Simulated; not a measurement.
## Single-point calculation of TiO$_{2}$ (part 1 of 2)

- system: TiO$_{2}$ (I4/m, 12 atoms in the cell)
- method: DFT PBE+U, scalar-relativistic, plane waves, PAW, Ueff = 4 eV on Ti d, spin-polarised

The structure derives from a Materials Project entry. It belongs to a series of runs on one base structure; here: volume fm: 1.3 V/V0. Figures and captions count atoms from 1; the log counts them from 0 in places.

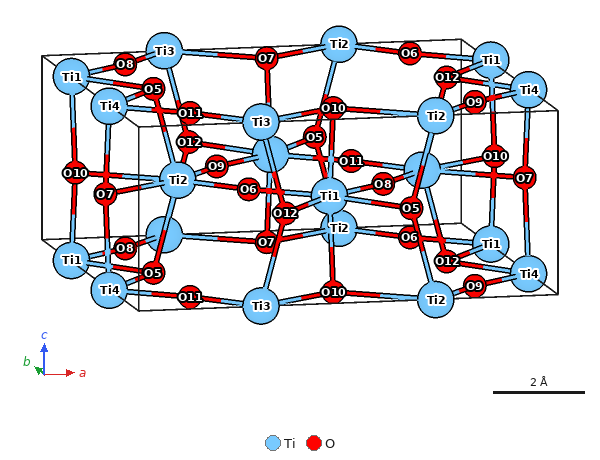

**Figure 1.** The structure (ball-and-stick view of the cell 2 times as large as that of the calculation, set on its symmetry axes, seen slightly off an axis; atoms are numbered from 1 in the order of the input). An atom can appear more than once, as a periodic image.

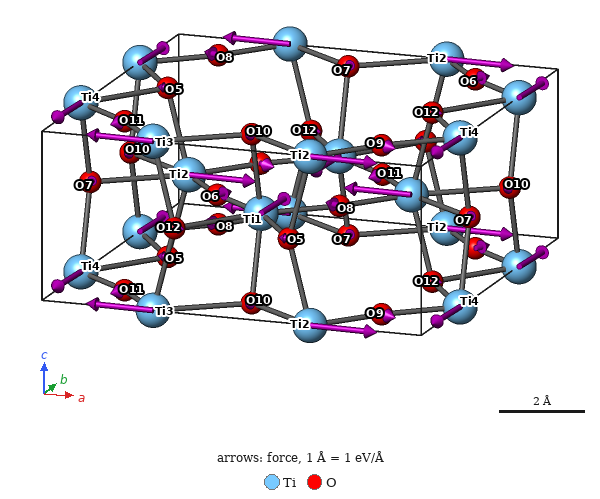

**Figure 2.** Forces on the atoms as pink arrows (ball-and-stick view of the cell 2 times as large as that of the calculation, set on its symmetry axes, seen slightly off an axis; atoms are numbered from 1 in the order of the input). The largest act on all 4 Ti atoms (1.72 eV/Å). The geometry is not a stationary point of this energy.

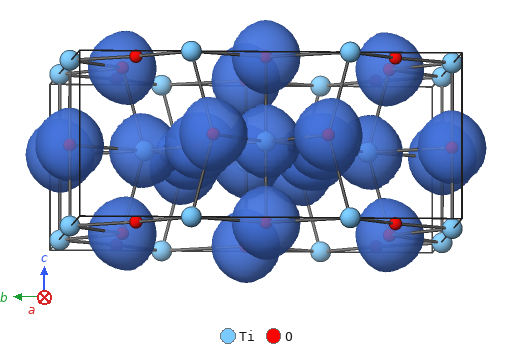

**Figure 3.** Isosurface of the valence pseudo-density at 0.6 e/Å³ (blue), seen at an oblique angle. Sticks mark near contacts. The outline is the cell set on symmetry axes. At this value the density breaks into separate islands; it holds about 80 % of the electrons treated as valence (semicore included). It is pinched off along the Ti–O (2.13 Å) contacts. On the grid the lowest density along these lines, outside the cores, is 0.71 e/Å³ (Ti–O, 1.97 Å) and 0.48 e/Å³ (Ti–O, 2.13 Å). Core electrons are frozen (PAW), so the fields are smoothed inside the atomic spheres.

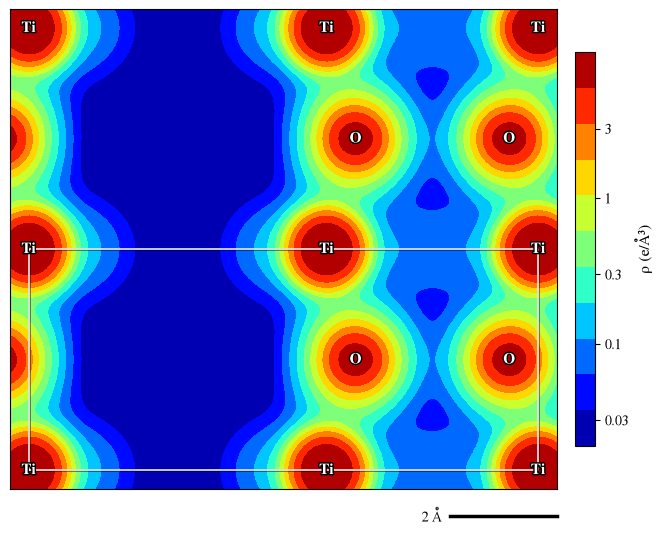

**Figure 4.** Valence charge density (pseudo) on the (010) plane of the conventional cell. Ti–O (2.13 Å): ρ is about 0.48 e/Å³ halfway. The density dies away to nearly zero in the voids.

These pictures come from the run below.

Input
```yaml
crystal:
  lattice:
    - [-4.7483860097, 4.7483860097, 2.0600647437]
    - [4.7483860097, -4.7483860097, 2.0600647437]
    - [4.7483860097, 4.7483860097, -2.0600647437]
  atoms:
    - { symbol: Ti, position: [0.2922817025, 0.0028552475, 0.29513695], spin: 2.5 }
    - { symbol: Ti, position: [0.0028552475, 0.7077182975, 0.710573545], spin: 2.5 }
    - { symbol: Ti, position: [0.9971447525, 0.2922817025, 0.289426455], spin: 2.5 }
    - { symbol: Ti, position: [0.7077182975, 0.9971447525, 0.70486305], spin: 2.5 }
    - { symbol: O, position: [0.4988638225, 0.150784715, 0.6496485375] }
    - { symbol: O, position: [0.1616620125, 0.840397405, 0.0020594175] }
    - { symbol: O, position: [0.150784715, 0.5011361775, 0.6519208925] }
    - { symbol: O, position: [0.159602595, 0.1616620125, 0.3212646075] }
    - { symbol: O, position: [0.840397405, 0.8383379875, 0.6787353925] }
    - { symbol: O, position: [0.849215285, 0.4988638225, 0.3480791075] }
    - { symbol: O, position: [0.8383379875, 0.159602595, 0.9979405825] }
    - { symbol: O, position: [0.5011361775, 0.849215285, 0.3503514625] }
basis:
  ecutwfc: 420
kpoints:
  mp_grid: { grid: [8, 8, 8] }
hamiltonian:
  xc: pbe
  hubbard: { sites: [{ species: Ti, l: d, u_eff: 4.0 }] }
scf:
  occupations: { method: gaussian, width: 0.02 }
output:
  forces: true
  stress: true
  eigenvalues: true
  populations: true
  write_density: true
  write_potential: true
  elf: true
  volumetric_format: npy
magnetization:
  spin_polarized: true
```

Command:
```bash
dft run input.yaml --threads 4 --pin off --max-ram 9216MiB --backend cpu --events-out ev --progress --plain --runs-dir out
```

Log
```
Warning: where an SCF of this run starts from atoms to list the orders of its open shells, Ti (sites 0, 1, 2, 3, from 0) starts with 2.00 μB on its 3d shell, in the place of the 2.50 μB that the deck gives it: its open shells can hold no more by Hund's first rule. To start from spheres of the given moment, type scf.initial_density.shell_occupations: []
Ti: projections on atomic orbitals take those of the free atom [Ne] 3s2 3p6 3d2 4s2, of charge +0.00 (hamiltonian.pseudopotentials.projection_atoms); the dataset's partial waves leave at most 4.1e-7 of an orbital's norm unspanned inside its sphere
O: projections on atomic orbitals take those of the free atom [He] 2s2 2p4, of charge +0.00 (hamiltonian.pseudopotentials.projection_atoms); the dataset's partial waves leave at most 1.9e-8 of an orbital's norm unspanned inside its sphere
Engine: dft, aarch64-unknown-linux-gnu
Pseudopotentials: kind: paw
Pseudopotential: Ti, paw, valence charge 12, recommended cutoff 420 eV (normal), Ti.paw
Pseudopotential: O, paw, valence charge 6, recommended cutoff 420 eV (normal), O.paw
Functional definition: PBE
  parameter kappa = 0.804
  parameter beta = 0.06672455060314922
  exchange = pbe_x(kappa = kappa, mu = beta*pi^2/3)
  correlation = pbe_c(beta = beta)
Crystal: 12 atoms, lattice volume = 185.795 Å³
Basis set: ecut = 420 eV, 3623 PW (Γ), exchange–correlation on 96×96×96 points (8 copies of the dense FFT grid, shifted against one another)
Bands: 65, of which v1, the nominal top of the filled ones, is band 48 counted from 1 (47 counted from 0)
Symmetry: 8 space group operations
Space group: I4/m (ITA 87), of the structure as read, at distance tolerance 5.7e-5 Å
Magnetic group: BNS 87.75 (UNI 735), of the structure as read, at distance tolerance 5.7e-5 Å
k-points: 78 of 512
Non-local potential: Ti, projectors of the file, l = 0: 3, l = 1: 2, l = 2: 3, l = 3: 1
Non-local potential: O, projectors of the file, l = 0: 2, l = 1: 2, l = 2: 1
PAW form: soft (Blöchl's): semilocal exchange-correlation on the pseudo side does not see the compensation charge
PAW one-centre angular grid: Ti, 590 points (default); XC on 64 Gauss nodes
PAW one-centre angular grid: O, 110 points (default); XC on 64 Gauss nodes
Initial density: superposition of atomic densities (chi_scale 0.1, normalization cell, long waves kept (reshape's long-wave potential 0.12 eV rms))
Starting moments: Σ|m| = 10 μB on 4 of 12 sites
Initial wavefunctions: pseudopotential atomic-orbital guess
Functional: x = pbe(κ = 0.804, μ = 0.2195149727645171), c = pbe(β = 0.06672455060314922)
SCF iter   1: F=—  HF=-14530.469905 eV  |F-HF|=—  |Δ(HF+E_count)|=         —  Δρ=8.59e-2 (↑8.43e-2 ↓8.59e-2)  dr2=3.81e0  dr2_m=1.16e1  M=0.000 μB ∫|m|=5.440 μB  β_m=0.30  ethr=3.10e-3  ⟨swp⟩=5.2  Hψ=37769  notcnv=0
preconditioner: auto → Resta (q_TF=auto, 2.444 Å⁻¹)  ε∞=6.6  [insulator: Δε(μ)=0.079 eV  Ē_g=9.244 eV  σ=0.020 eV  W_gap=1.00  n_scr=44 (ndim 8)  ℏωp=21.8 eV  f_vac=0.090  D(μ)=0.00/eV (n_scr^D=0)  ε∞_Penn≈6.6]
spin=Collinear: Resta preconditioning applied to the charge; magnetization (m = ρ↑ − ρ↓) channel mixes plain (no charge-response kernel on spin).
SCF iter   2: F=—  HF=-14533.053962 eV  |F-HF|=—  |Δ(HF+E_count)|=    2.58e0  Δρ=6.22e-2 (↑5.98e-2 ↓6.22e-2)  dr2=1.50e0  dr2_m=5.96e0  M=0.000 μB ∫|m|=5.077 μB  β_m=0.30  ethr=3.10e-3  ⟨swp⟩=2.0  Hψ=12804  notcnv=0  defer=1547
SCF iter   3: F=—  HF=-14534.597013 eV  |F-HF|=—  |Δ(HF+E_count)|=    1.54e0  Δρ=4.49e-2 (↑4.43e-2 ↓4.49e-2)  dr2=4.49e-1  dr2_m=3.26e0  M=0.000 μB ∫|m|=4.510 μB  β_m=0.30  ethr=1.56e-3  ⟨swp⟩=2.2  Hψ=12712  notcnv=0  defer=1547
SCF iter   4: F=—  HF=-14535.473813 eV  |F-HF|=—  |Δ(HF+E_count)|=   8.77e-1  Δρ=3.48e-2 (↑3.48e-2 ↓3.23e-2)  dr2=5.10e-2  dr2_m=1.90e0  M=0.000 μB ∫|m|=3.866 μB  β_m=0.30  ethr=4.68e-4  ⟨swp⟩=2.5  Hψ=14230  notcnv=0  defer=1547
SCF iter   5: F=—  HF=-14535.994018 eV  |F-HF|=—  |Δ(HF+E_count)|=   5.20e-1  Δρ=2.65e-2 (↑2.65e-2 ↓2.49e-2)  dr2=2.78e-2  dr2_m=1.12e0  M=0.000 μB ∫|m|=3.410 μB  β_m=0.30  ethr=5.31e-5  ⟨swp⟩=2.8  Hψ=15834  notcnv=0  defer=1536
SCF iter   6: F=—  HF=-14536.328491 eV  |F-HF|=—  |Δ(HF+E_count)|=   3.34e-1  Δρ=2.10e-2 (↑1.81e-2 ↓2.10e-2)  dr2=3.38e-2  dr2_m=6.48e-1  M=0.000 μB ∫|m|=3.088 μB  β_m=0.30  ethr=2.89e-5  ⟨swp⟩=2.7  Hψ=17253  notcnv=0  defer=1516
SCF iter   7: F=—  HF=-14536.517972 eV  |F-HF|=—  |Δ(HF+E_count)|=   1.89e-1  Δρ=1.62e-2 (↑1.62e-2 ↓1.58e-2)  dr2=4.98e-3  dr2_m=4.35e-1  M=0.000 μB ∫|m|=2.669 μB  β_m=0.30  ethr=2.89e-5  ⟨swp⟩=2.6  Hψ=14513  notcnv=0  defer=1513
SCF iter   8: F=—  HF=-14536.653845 eV  |F-HF|=—  |Δ(HF+E_count)|=   1.36e-1  Δρ=1.31e-2 (↑1.29e-2 ↓1.31e-2)  dr2=6.53e-4  dr2_m=2.87e-1  M=0.000 μB ∫|m|=2.360 μB  β_m=0.30  ethr=5.19e-6  ⟨swp⟩=2.9  Hψ=17645  notcnv=0  defer=1492
Mixer restart at iter 8: flushing history
spin-set hold released at iteration 8 (site moments contracting): the magnetisation degrees of freedom join the quasi-Newton model from the next iteration; the mixer history was flushed
SCF iter   9: F=—  HF=-14536.744201 eV  |F-HF|=—  |Δ(HF+E_count)|=   9.04e-2  Δρ=1.14e-2 (↑1.14e-2 ↓1.04e-2)  dr2=3.63e-3  dr2_m=2.02e-1  M=0.000 μB ∫|m|=2.065 μB  β_m=0.48  ethr=6.80e-7  ⟨swp⟩=2.6  Hψ=17758  notcnv=0  defer=1492
SCF iter  10: F=—  HF=-14536.956647 eV  |F-HF|=—  |Δ(HF+E_count)|=   2.12e-1  Δρ=8.40e-3 (↑1.16e-3 ↓8.40e-3)  dr2=1.30e-1  dr2_m=3.38e-2  M=0.000 μB ∫|m|=1.070 μB  β_m=0.52  ethr=6.80e-7  ⟨swp⟩=4.3  Hψ=28826  notcnv=0  defer=1492
SCF iter  11: F=—  HF=-14536.977920 eV  |F-HF|=—  |Δ(HF+E_count)|=   2.13e-2  Δρ=3.34e-3 (↑3.34e-3 ↓2.85e-3)  dr2=1.03e-3  dr2_m=1.62e-2  M=0.000 μB ∫|m|=0.512 μB  β_m=0.76  ethr=6.80e-7  ⟨swp⟩=3.1  Hψ=23289  notcnv=0  defer=1502
SCF iter  12: F=—  HF=-14536.992208 eV  |F-HF|=—  |Δ(HF+E_count)|=   1.43e-2  Δρ=9.44e-4 (↑9.44e-4 ↓6.93e-4)  dr2=1.26e-3  dr2_m=9.06e-4  M=0.000 μB ∫|m|=0.139 μB  β_m=0.83  ethr=6.80e-7  ⟨swp⟩=3.1  Hψ=22525  notcnv=0  defer=1487
SCF iter  13: F=—  HF=-14536.993204 eV  |F-HF|=—  |Δ(HF+E_count)|=   9.96e-4  Δρ=4.78e-4 (↑4.78e-4 ↓3.35e-4)  dr2=1.05e-3  dr2_m=3.36e-5  M=0.000 μB ∫|m|=0.020 μB  β_m=0.67  ethr=6.80e-7  ⟨swp⟩=2.1  Hψ=17350  notcnv=0  defer=1489
SCF iter  14: F=—  HF=-14536.993042 eV  |F-HF|=—  |Δ(HF+E_count)|=   1.61e-4  Δρ=1.49e-4 (↑5.60e-5 ↓1.49e-4)  dr2=4.15e-5  dr2_m=1.22e-5  M=0.000 μB ∫|m|=0.009 μB  β_m=0.69  ethr=6.80e-7  ⟨swp⟩=2.0  Hψ=13922  notcnv=0  defer=1485
SCF iter  15: F=—  HF=-14536.993050 eV  |F-HF|=—  |Δ(HF+E_count)|=   7.95e-6  Δρ=5.53e-5 (↑4.23e-5 ↓5.53e-5)  dr2=1.03e-6  dr2_m=3.84e-6  M=0.000 μB ∫|m|=0.005 μB  β_m=0.84  ethr=4.32e-8  ⟨swp⟩=2.1  Hψ=13053  notcnv=0  defer=1480
SCF iter  16: F=—  HF=-14536.993057 eV  |F-HF|=—  |Δ(HF+E_count)|=   6.42e-6  Δρ=1.00e-5 (↑1.00e-5 ↓5.82e-6)  dr2=1.08e-7  dr2_m=8.81e-8  M=0.000 μB ∫|m|=0.001 μB  β_m=0.92  ethr=1.07e-9  ⟨swp⟩=3.0  Hψ=17144  notcnv=0  defer=1480
iter 17 did not close the SCF: its close was put off for a magnetic moment that had not settled (scf_convergence_deferred on its scf_iter line)
SCF iter  17: F=-14536.993057 eV  HF=-14536.993057 eV  |F-HF|=1.14e-9  |Δ(HF+E_count)|=   1.33e-7  Δρ=1.47e-6 (↑1.37e-6 ↓1.47e-6)  dr2=6.73e-9  dr2_m=2.45e-9  M=0.000 μB ∫|m|=0.000 μB  β_m=0.95  ethr=1.04e-10  ⟨swp⟩=14.1  Hψ=67696  notcnv=0
SCF iter  18: F=-14536.993057 eV  HF=-14536.993057 eV  |F-HF|=8.15e-10  |Δ(HF+E_count)|=   4.10e-9  Δρ=3.89e-7 (↑3.73e-7 ↓3.89e-7)  dr2=1.61e-9  dr2_m=2.59e-11  M=0.000 μB ∫|m|=0.000 μB  ethr=7.01e-12  ⟨swp⟩=5.0  Hψ=50507  notcnv=0
SCF 1 converged in 18 iterations: F = -14536.993057 eV  dr2 = 1.61e-9
  greatest PAW one-centre occupation: 0.999 electrons in one spin orbital (limit 2), on the Ti atom at site 3 (counted from 0), in its partial waves of l = 0
Symmetry: 1 space group operations
k-points: 260 of 512 (time reversal used)
Starting moments: Σ|m| = 8 μB on 4 of 12 sites
```

Run time: the PBE+U single point behind this (12 atoms in its input) took 6.9 min of wall time on 4 threads of Arm Neoverse N1, with a peak memory of 4.7 GiB. The host was shared with other jobs. The program was a development build.
